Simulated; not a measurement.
Run report: NbNH3ClO2, molecular dynamics

System: NbNH3ClO2.
Method: RKS PBE/def2-SVP.

The geometry comes from this level: PBE0-D4/def2-TZVP. Figures and captions count atoms from 1; the log counts them from 0 in places.

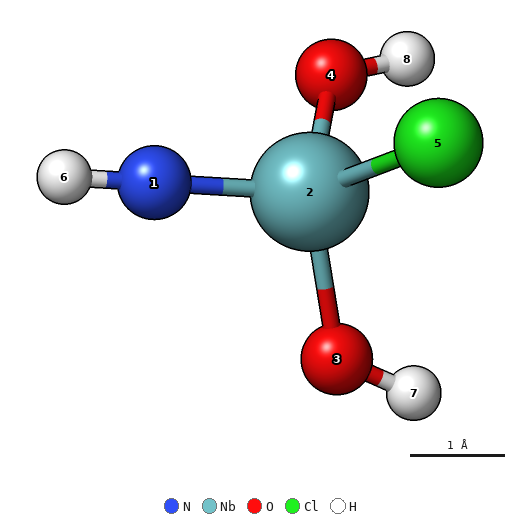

**Figure 1.** The structure as given in the input (ball-and-stick view, seen at a tilt; atoms are numbered from 1 in the order of the input). Sticks mark near contacts. Bond lengths as drawn: Cl–Nb 2.32 Å, H–N 1.01 Å, H–O 0.96 Å, Nb–O 1.90 Å and N–Nb 1.74 Å.

## Input
```yaml
crystal:
  periodic: [false, false, false]
  atoms:
    - {symbol: N, position_ang: [-1.191619, 1.306980, -0.110167]}
    - {symbol: Nb, position_ang: [0.102262, 0.151096, -0.141809]}
    - {symbol: O, position_ang: [0.682329, -0.049139, 1.659996]}
    - {symbol: O, position_ang: [-0.630237, -1.449242, -0.866665]}
    - {symbol: Cl, position_ang: [1.847165, 0.904261, -1.465440]}
    - {symbol: H, position_ang: [-1.939051, 1.983320, -0.096947]}
    - {symbol: H, position_ang: [1.382729, -0.628582, 1.968333]}
    - {symbol: H, position_ang: [-0.161476, -2.275695, -1.003102]}
basis:
  gaussian: {orbitals: def2-SVP}
hamiltonian: {xc: {name: PBE}}
md: {timestep: 0.5 fs, n_steps: 20, ensemble: nvt_langevin, temperature: 300, initial_velocities: maxwell_boltzmann, friction: 0.01, seed: 775}
```

Launch command:
```bash
dft run in.yaml --threads 4 --pin off --events-out ev --progress --plain --max-ram 10444MiB
```

## Log
```
Functional definition: PBE
  name "PBE"
  cite "Perdew, Burke & Ernzerhof, Phys. Rev. Lett. 77, 3865 (1996) doi:10.1103/PhysRevLett.77.3865"
  parent pbe
  parameter kappa = 0.804
  parameter beta = 0.06672455060314922
  exchange = pbe_x(kappa = kappa, mu = beta*pi^2/3)
  correlation = pbe_c(beta = beta)
1104 factors; their error is unknown
mean field evaluation 1: about -19670.8487 eV, gradient 1.1e2 eV
mean field evaluation 2: about -19388.6471 eV, gradient 3.3e2 eV
mean field evaluation 4: about -19689.0513 eV, gradient 3.9e1 eV
mean field evaluation 8: about -19692.8587 eV, gradient 7.6e-1 eV
mean field evaluation 16: about -19692.8231 eV, gradient 8.0e-4 eV
mean field -19692.82313039 eV, -723.6979017670 hartree, gradient 5.9e-5 eV, S^2 0.000000; 0 other end points of the search recorded, 0 dependent functions left out
the calculation of the forces begins
reference -19692.82320542 eV, -723.6979045243 hartree; 28, 28 occupied and 78, 78 virtual orbitals, 1104 factors
md step     0: t =     0.00 fs  T =   262.5 K  F+E_penalty+E_count = -19692.82313039 eV  E_kin = 0.271446 eV  (30 SCF iters)
these checks for a lower state are left out or cut short: starts, cluster_reference, orbital_swaps, neighbouring_geometries, increment
1104 factors; their error is unknown
mean field -19692.82038035 eV, -723.6978007046 hartree, gradient 1.2e-5 eV, S^2 0.000000; 0 other end points of the search recorded, 0 dependent functions left out
[... from here on the field's lines of each further geometry are left out, up to the last ...]
md step     1: t =     0.50 fs  T =   274.7 K  F+E_penalty+E_count = -19692.82038035 eV  E_kin = 0.284010 eV  (32 SCF iters)
md step     2: t =     1.00 fs  T =   284.7 K  F+E_penalty+E_count = -19692.81568415 eV  E_kin = 0.294377 eV  (32 SCF iters)
md step     3: t =     1.50 fs  T =   257.9 K  F+E_penalty+E_count = -19692.81232218 eV  E_kin = 0.266666 eV  (32 SCF iters)
md step     4: t =     2.00 fs  T =   260.6 K  F+E_penalty+E_count = -19692.81159226 eV  E_kin = 0.269478 eV  (32 SCF iters)
md step     5: t =     2.50 fs  T =   266.9 K  F+E_penalty+E_count = -19692.81109843 eV  E_kin = 0.275954 eV  (32 SCF iters)
md step     6: t =     3.00 fs  T =   246.8 K  F+E_penalty+E_count = -19692.80874386 eV  E_kin = 0.255229 eV  (32 SCF iters)
md step     7: t =     3.50 fs  T =   261.0 K  F+E_penalty+E_count = -19692.80672754 eV  E_kin = 0.269886 eV  (32 SCF iters)
md step     8: t =     4.00 fs  T =   261.2 K  F+E_penalty+E_count = -19692.80512742 eV  E_kin = 0.270114 eV  (33 SCF iters)
md step     9: t =     4.50 fs  T =   247.7 K  F+E_penalty+E_count = -19692.80227321 eV  E_kin = 0.256165 eV  (33 SCF iters)
md step    10: t =     5.00 fs  T =   245.5 K  F+E_penalty+E_count = -19692.79799878 eV  E_kin = 0.253818 eV  (33 SCF iters)
md step    11: t =     5.50 fs  T =   237.8 K  F+E_penalty+E_count = -19692.79342061 eV  E_kin = 0.245939 eV  (33 SCF iters)
md step    12: t =     6.00 fs  T =   241.0 K  F+E_penalty+E_count = -19692.79007811 eV  E_kin = 0.249176 eV  (32 SCF iters)
md step    13: t =     6.50 fs  T =   241.6 K  F+E_penalty+E_count = -19692.78516764 eV  E_kin = 0.249790 eV  (32 SCF iters)
md step    14: t =     7.00 fs  T =   232.5 K  F+E_penalty+E_count = -19692.77715769 eV  E_kin = 0.240433 eV  (32 SCF iters)
md step    15: t =     7.50 fs  T =   222.3 K  F+E_penalty+E_count = -19692.76563667 eV  E_kin = 0.229899 eV  (33 SCF iters)
md step    16: t =     8.00 fs  T =   225.1 K  F+E_penalty+E_count = -19692.75240057 eV  E_kin = 0.232789 eV  (33 SCF iters)
md step    17: t =     8.50 fs  T =   200.0 K  F+E_penalty+E_count = -19692.73941901 eV  E_kin = 0.206771 eV  (33 SCF iters)
md step    18: t =     9.00 fs  T =   193.8 K  F+E_penalty+E_count = -19692.72954489 eV  E_kin = 0.200364 eV  (32 SCF iters)
md step    19: t =     9.50 fs  T =   190.3 K  F+E_penalty+E_count = -19692.72358245 eV  E_kin = 0.196775 eV  (33 SCF iters)
the calculation of the forces begins
reference -19692.71976537 eV, -723.6941031724 hartree; 28, 28 occupied and 78, 78 virtual orbitals, 1104 factors
1104 factors; their error is unknown
mean field evaluation 192: about -19692.7579 eV, gradient 6.7e-1 eV
mean field -19692.71969037 eV, -723.6941004163 hartree, gradient 2.8e-5 eV, S^2 0.000000; 1 other end points of the search recorded, 0 dependent functions left out
the calculation of the forces begins
reference -19692.71976537 eV, -723.6941031724 hartree; 28, 28 occupied and 78, 78 virtual orbitals, 1104 factors
md step    20: t =    10.00 fs  T =   181.6 K  F+E_penalty+E_count = -19692.71969037 eV  E_kin = 0.187764 eV  (32 SCF iters)
```

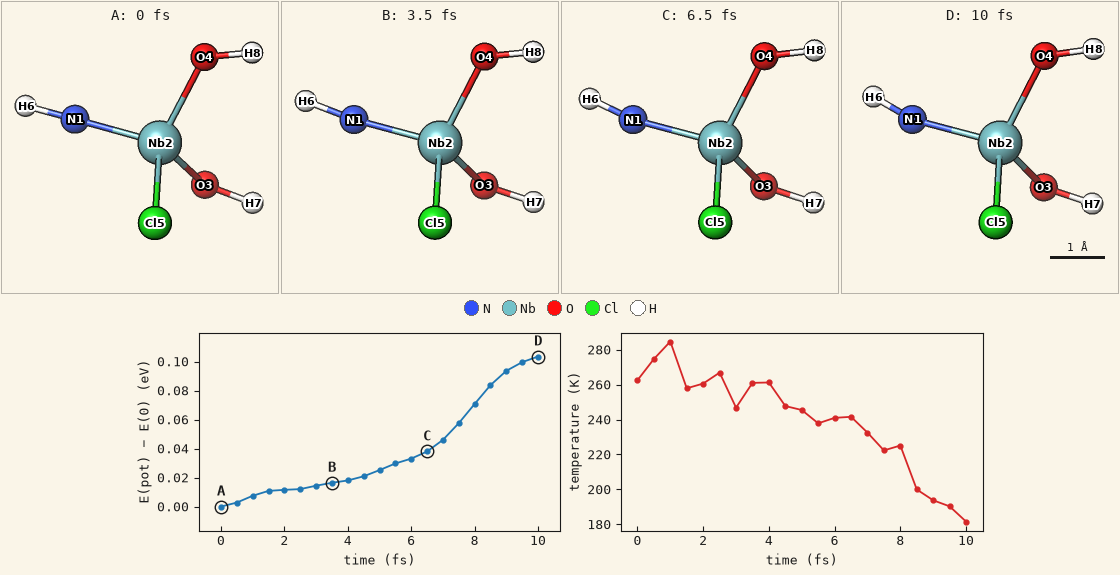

**Figure 2.** Frames of the molecular dynamics (ball-and-stick, seen at a tilt) above the curves, on which the letters mark them. The trajectory kept here has 21 frames over 10 fs. The temperature starts at 262 K, ranges from 182 to 285 K and averages 219 K over the second half. The potential energy ends 0.103 eV above its first value. After an unweighted best fit of the last frame on the first, the root-mean-square displacement is 0.10 Å, and H6 has moved furthest (0.20 Å).

```
Total energy: -19692.71976537 eV, -723.6941031724 hartree
Atom 0 at    -1.209725     1.362354    -0.101156 Å, force     1.465786    -1.456361     0.010404 eV/Å
Atom 1 at     0.109874     0.146992    -0.148669 Å, force    -1.988750     0.658241     0.640824 eV/Å
Atom 2 at     0.727643     0.016922     1.669632 Å, force    -0.593407     0.273731    -0.365174 eV/Å
Atom 3 at    -0.658427    -1.468119    -0.868694 Å, force    -0.066764     0.532387     0.264932 eV/Å
Atom 4 at     1.820159     0.860209    -1.453930 Å, force     0.844727     0.356826    -0.671950 eV/Å
Atom 5 at    -2.083238     1.805528     0.153114 Å, force    -0.430086     0.430981    -0.033396 eV/Å
Atom 6 at     1.419361    -0.596928     1.933544 Å, force     0.565409    -0.420150     0.238883 eV/Å
Atom 7 at    -0.245411    -2.338510    -0.934808 Å, force     0.203085    -0.375655    -0.084522 eV/Å
Dipole moment:     0.140360    -0.604413     0.248556 e Å
```

## Trajectory as extended XYZ (Å, eV, eV/Å), 12 of the 21 frames kept, from step=0 to step=20
```
8
Properties=species:S:1:pos:R:3:forces:R:3 step=0 time_fs=0.0 energy=-19692.82313 temperature=262.5
N    -1.1916    1.3070   -0.1102   -0.2844   0.2247   0.0233
Nb    0.1023    0.1511   -0.1418    0.5873  -0.4160  -0.0744
O     0.6823   -0.0491    1.6600   -0.4321   0.4296   0.1917
O    -0.6302   -1.4492   -0.8667   -0.5670   0.2855  -0.0690
Cl    1.8472    0.9043   -1.4654    0.2902   0.1268  -0.2211
H    -1.9391    1.9833   -0.0969   -0.5121   0.4574   0.0125
H     1.3827   -0.6286    1.9683    0.5488  -0.4583   0.2410
H    -0.1615   -2.2757   -1.0031    0.3693  -0.6498  -0.1039
8
Properties=species:S:1:pos:R:3:forces:R:3 step=2 time_fs=1.0 energy=-19692.81568 temperature=284.7
N    -1.1914    1.3129   -0.1099   -0.8140   0.6387   0.0655
Nb    0.1037    0.1507   -0.1423    0.2733  -0.2595  -0.0760
O     0.6851   -0.0416    1.6593   -0.5211   0.4917   0.1550
O    -0.6322   -1.4512   -0.8668   -0.8270   0.8768   0.0534
Cl    1.8439    0.9003   -1.4646    0.3539   0.1495  -0.2678
H    -1.9770    1.9765   -0.0702    0.2159  -0.1453  -0.0315
H     1.3756   -0.6313    1.9626    0.6534  -0.5447   0.2944
H    -0.1715   -2.2713   -0.9897    0.6656  -1.2073  -0.1930
8
Properties=species:S:1:pos:R:3:forces:R:3 step=4 time_fs=2.0 energy=-19692.81159 temperature=260.6
N    -1.1918    1.3193   -0.1101   -1.2383   0.8949   0.1420
Nb    0.1049    0.1500   -0.1428   -0.0370  -0.1050  -0.0599
O     0.6880   -0.0339    1.6591   -0.2548   0.2464   0.2726
O    -0.6348   -1.4532   -0.8671   -0.6869   0.7243   0.0538
Cl    1.8406    0.8964   -1.4635    0.4190   0.1723  -0.3160
H    -2.0124    1.9694   -0.0429    0.8501  -0.6033  -0.1100
H     1.3778   -0.6371    1.9597    0.3927  -0.3167   0.1777
H    -0.1731   -2.2788   -0.9801    0.5551  -1.0128  -0.1602
8
Properties=species:S:1:pos:R:3:forces:R:3 step=5 time_fs=2.5 energy=-19692.81110 temperature=266.9
N    -1.1924    1.3227   -0.1105   -1.3009   0.8869   0.1808
Nb    0.1056    0.1496   -0.1429   -0.2038  -0.0216  -0.0544
O     0.6896   -0.0299    1.6591   -0.0655   0.0710   0.3571
O    -0.6363   -1.4541   -0.8671   -0.5163   0.4651   0.0314
Cl    1.8389    0.8946   -1.4629    0.4511   0.1833  -0.3397
H    -2.0266    1.9633   -0.0297    1.0306  -0.7071  -0.1492
H     1.3808   -0.6404    1.9587    0.2053  -0.1490   0.0940
H    -0.1734   -2.2862   -0.9768    0.3994  -0.7284  -0.1200
8
Properties=species:S:1:pos:R:3:forces:R:3 step=7 time_fs=3.5 energy=-19692.80673 temperature=261.0
N    -1.1942    1.3297   -0.1108   -1.1862   0.6801   0.2395
Nb    0.1068    0.1489   -0.1431   -0.5401   0.1435  -0.0328
O     0.6928   -0.0217    1.6593    0.2636  -0.2430   0.4939
O    -0.6397   -1.4557   -0.8668   -0.1705  -0.0709  -0.0095
Cl    1.8355    0.8911   -1.4615    0.5147   0.2056  -0.3873
H    -2.0479    1.9462   -0.0043    1.1568  -0.7268  -0.2100
H     1.3879   -0.6441    1.9571   -0.1224   0.1508  -0.0504
H    -0.1770   -2.3030   -0.9729    0.0841  -0.1394  -0.0435
8
Properties=species:S:1:pos:R:3:forces:R:3 step=9 time_fs=4.5 energy=-19692.80227 temperature=247.7
N    -1.1969    1.3370   -0.1102   -0.6882   0.2061   0.2437
Nb    0.1079    0.1482   -0.1435   -0.8849   0.3025   0.0122
O     0.6960   -0.0144    1.6599    0.4909  -0.4744   0.5633
O    -0.6437   -1.4573   -0.8671    0.1614  -0.5872  -0.0380
Cl    1.8323    0.8868   -1.4600    0.5786   0.2298  -0.4363
H    -2.0578    1.9224    0.0204    0.9099  -0.4872  -0.2197
H     1.3946   -0.6458    1.9554   -0.3543   0.3694  -0.1499
H    -0.1813   -2.3209   -0.9687   -0.2133   0.4411   0.0247
8
Properties=species:S:1:pos:R:3:forces:R:3 step=11 time_fs=5.5 energy=-19692.79342 temperature=237.8
N    -1.1994    1.3433   -0.1090   -0.0490  -0.3192   0.2003
Nb    0.1089    0.1480   -0.1442   -1.1857   0.3991   0.0848
O     0.7001   -0.0080    1.6611    0.4821  -0.4956   0.4956
O    -0.6475   -1.4592   -0.8682    0.3702  -0.8538  -0.0235
Cl    1.8294    0.8820   -1.4586    0.6407   0.2563  -0.4854
H    -2.0606    1.8974    0.0445    0.4808  -0.1570  -0.1835
H     1.4006   -0.6404    1.9513   -0.3596   0.3801  -0.1457
H    -0.1883   -2.3351   -0.9637   -0.3794   0.7900   0.0574
8
Properties=species:S:1:pos:R:3:forces:R:3 step=13 time_fs=6.5 energy=-19692.78517 temperature=241.6
N    -1.2020    1.3491   -0.1070    0.6503  -0.8434   0.1125
Nb    0.1095    0.1477   -0.1450   -1.4481   0.4924   0.1976
O     0.7051   -0.0022    1.6630    0.2359  -0.3116   0.3013
O    -0.6504   -1.4615   -0.8689    0.3532  -0.6862   0.0413
Cl    1.8268    0.8768   -1.4571    0.6968   0.2820  -0.5328
H    -2.0623    1.8709    0.0672   -0.0291   0.1907  -0.1070
H     1.4031   -0.6294    1.9480   -0.1382   0.1863  -0.0473
H    -0.1985   -2.3390   -0.9564   -0.3209   0.6897   0.0344
8
Properties=species:S:1:pos:R:3:forces:R:3 step=15 time_fs=7.5 energy=-19692.76564 temperature=222.3
N    -1.2051    1.3546   -0.1047    1.3702  -1.3348  -0.0088
Nb    0.1097    0.1476   -0.1459   -1.6686   0.5902   0.3347
O     0.7112    0.0030    1.6651   -0.1306  -0.0290   0.0438
O    -0.6523   -1.4636   -0.8690    0.2326  -0.3326   0.1163
Cl    1.8246    0.8717   -1.4559    0.7441   0.3050  -0.5755
H    -2.0641    1.8441    0.0889   -0.5763   0.5212   0.0023
H     1.4035   -0.6184    1.9441    0.1946  -0.1046   0.0944
H    -0.2100   -2.3381   -0.9484   -0.1661   0.3846  -0.0073
8
Properties=species:S:1:pos:R:3:forces:R:3 step=16 time_fs=8.0 energy=-19692.75240 temperature=225.1
N    -1.2065    1.3567   -0.1039    1.6222  -1.4968  -0.0568
Nb    0.1098    0.1475   -0.1465   -1.7577   0.6192   0.4012
O     0.7146    0.0054    1.6660   -0.3359   0.1310  -0.0929
O    -0.6535   -1.4646   -0.8690    0.1483  -0.1040   0.1563
Cl    1.8236    0.8692   -1.4554    0.7657   0.3161  -0.5958
H    -2.0654    1.8329    0.1011   -0.7599   0.6219   0.0461
H     1.4043   -0.6128    1.9414    0.3816  -0.2681   0.1724
H    -0.2177   -2.3371   -0.9444   -0.0643   0.1808  -0.0305
8
Properties=species:S:1:pos:R:3:forces:R:3 step=18 time_fs=9.0 energy=-19692.72954 temperature=193.8
N    -1.2087    1.3600   -0.1024    1.7510  -1.5921  -0.0765
Nb    0.1099    0.1474   -0.1475   -1.9008   0.6506   0.5271
O     0.7213    0.0107    1.6681   -0.6127   0.3319  -0.3008
O    -0.6558   -1.4666   -0.8690   -0.0161   0.3489   0.2284
Cl    1.8218    0.8646   -1.4545    0.8059   0.3371  -0.6343
H    -2.0719    1.8163    0.1276   -0.7801   0.6222   0.0590
H     1.4089   -0.6030    1.9371    0.6206  -0.4745   0.2677
H    -0.2330   -2.3357   -0.9387    0.1322  -0.2240  -0.0706
8
Properties=species:S:1:pos:R:3:forces:R:3 step=20 time_fs=10.0 energy=-19692.71969 temperature=181.6
N    -1.2097    1.3624   -0.1012    1.4658  -1.4564   0.0104
Nb    0.1099    0.1470   -0.1487   -1.9888   0.6582   0.6408
O     0.7276    0.0169    1.6696   -0.5934   0.2737  -0.3652
O    -0.6584   -1.4681   -0.8687   -0.0668   0.5324   0.2649
Cl    1.8202    0.8602   -1.4539    0.8447   0.3568  -0.6720
H    -2.0832    1.8055    0.1531   -0.4301   0.4310  -0.0334
H     1.4194   -0.5969    1.9335    0.5654  -0.4202   0.2389
H    -0.2454   -2.3385   -0.9348    0.2031  -0.3757  -0.0845
```

## Results in brief

| quantity | value |
| --- | --- |
| outcome | finished |
| mean temperature over the second half | 219 K |
| trajectory | 20 steps, 10 fs |
| ensemble | nvt_langevin |
| temperature in the input | 300 K |
| time step | 0.5 fs |
| potential energy (last step) | −19692.7198 eV |
| SCF solution under orbital rotations (last step) | stable |
| largest force (length of the vector) (last step) | 2.191 eV/Å |
| dipole moment (last step) | 3.21 D |
| hardware | 4 threads of Intel Xeon, 15 GiB of memory available, shared host |
| wall time | 17 s (CPU time 61 s) |
| peak memory | 0.42 GiB |

So short a trajectory is not equilibrated. The logged temperature at the start can lie below the typed one, since it is counted over all degrees of freedom.
